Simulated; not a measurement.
## AlAs (F-43m): stress along the axis against strain, fitted and tested on a withheld row

System: AlAs (F-43m), 1 Al and 1 As in the cell. From the study “AlAs (F-43m): modes against uniaxial strain along [001]”.

Method: DFT PBE, scalar-relativistic, plane waves, PAW; PAW set soft_1. Settings shared by all rows: cutoff 420 eV. Only the zone centre was solved, so an instability at another wavevector cannot show here.

Stress is positive in compression; energies are extrapolated to zero smearing, and E0 is that at rest; the edges not held and the atoms are relaxed in each cell.

Results; the value marked ? is withheld:

```tsv
strain (%)	stress along the axis (GPa)
-4	2.633
-3	2.028
-2	1.387
-1	0.712
0	0.006
1	-0.738
2	?
3	-2.300
4	-3.117
```

Fit the rows given and predict the stress along the axis at strain = 2 %.

**Law.** Hooke's law makes the stress proportional to the strain at first, and higher-order elasticity bends the line, so a cubic is fitted; stress is positive in compression. In symbols, σ = c0 + c1 x + c2 x² + c3 x³, x in %, with stress along the axis in GPa.

**Fit.** Least squares on 8 rows gives c0 = 0.0031054, c1 = -0.72463, c2 = -0.01536 and c3 = 3.6831e-4.

```tsv
strain (%)	computed	fit	computed − fit
-4	2.633	2.6323	0.0007
-3	2.028	2.0288	-0.0008
-2	1.387	1.3880	-0.0010
-1	0.712	0.7120	0.0000
0	0.006	0.0031	0.0029
1	-0.738	-0.7365	-0.0015
3	-2.300	-2.2991	-0.0009
4	-3.117	-3.1176	0.0006
```

The slope at zero strain gives a Young’s modulus of −100 c1 = 72.5 GPa along [001].

**Prediction.** At strain = 2 % the law predicts -1.5046 GPa. The computed value is -1.506 GPa, 0.0014 below the prediction (0.1 % of it). The row lies between fitted rows, so this is an interpolation. The miss is about equal to the rms residual of the fit, 0.0013.

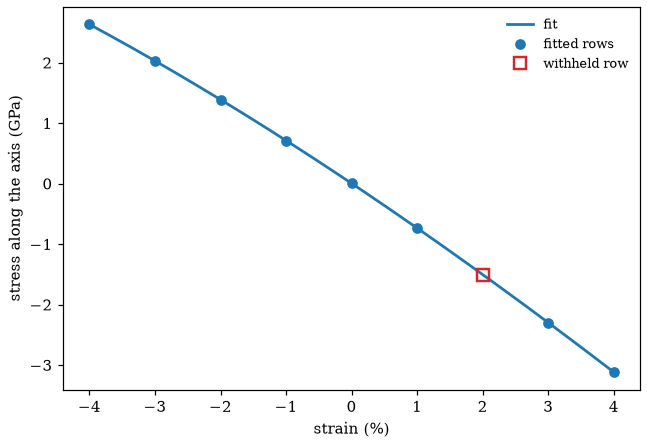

The rows, the fitted law and the withheld row.

Measured cost of this study's runs, whether or not they are used above (PBE, AlAs, 2 atoms, cutoff 420 eV), all on 4 threads of Arm Neoverse V2, shared host:

| run | k-mesh | runs | wall time |
| --- | --- | --- | --- |
| cell relaxation | 8×8×8 | 1 | 2.2 s |
| cell relaxation | 12×12×12 | 9 | 2.5 to 10 s each |
| DFPT phonons | 12×12×12 | 9 | 32 s to 2 min each |

[Logs are printed without paths, hosts, clocks, repeated set-up lines and the standing remarks that a program may print on its own settings, such as how far it seeks lower states.]

[Hosts, paths, dates, database ids (printed as entryN), source tags and the programs' standing remarks are cut or masked in the printed files.]
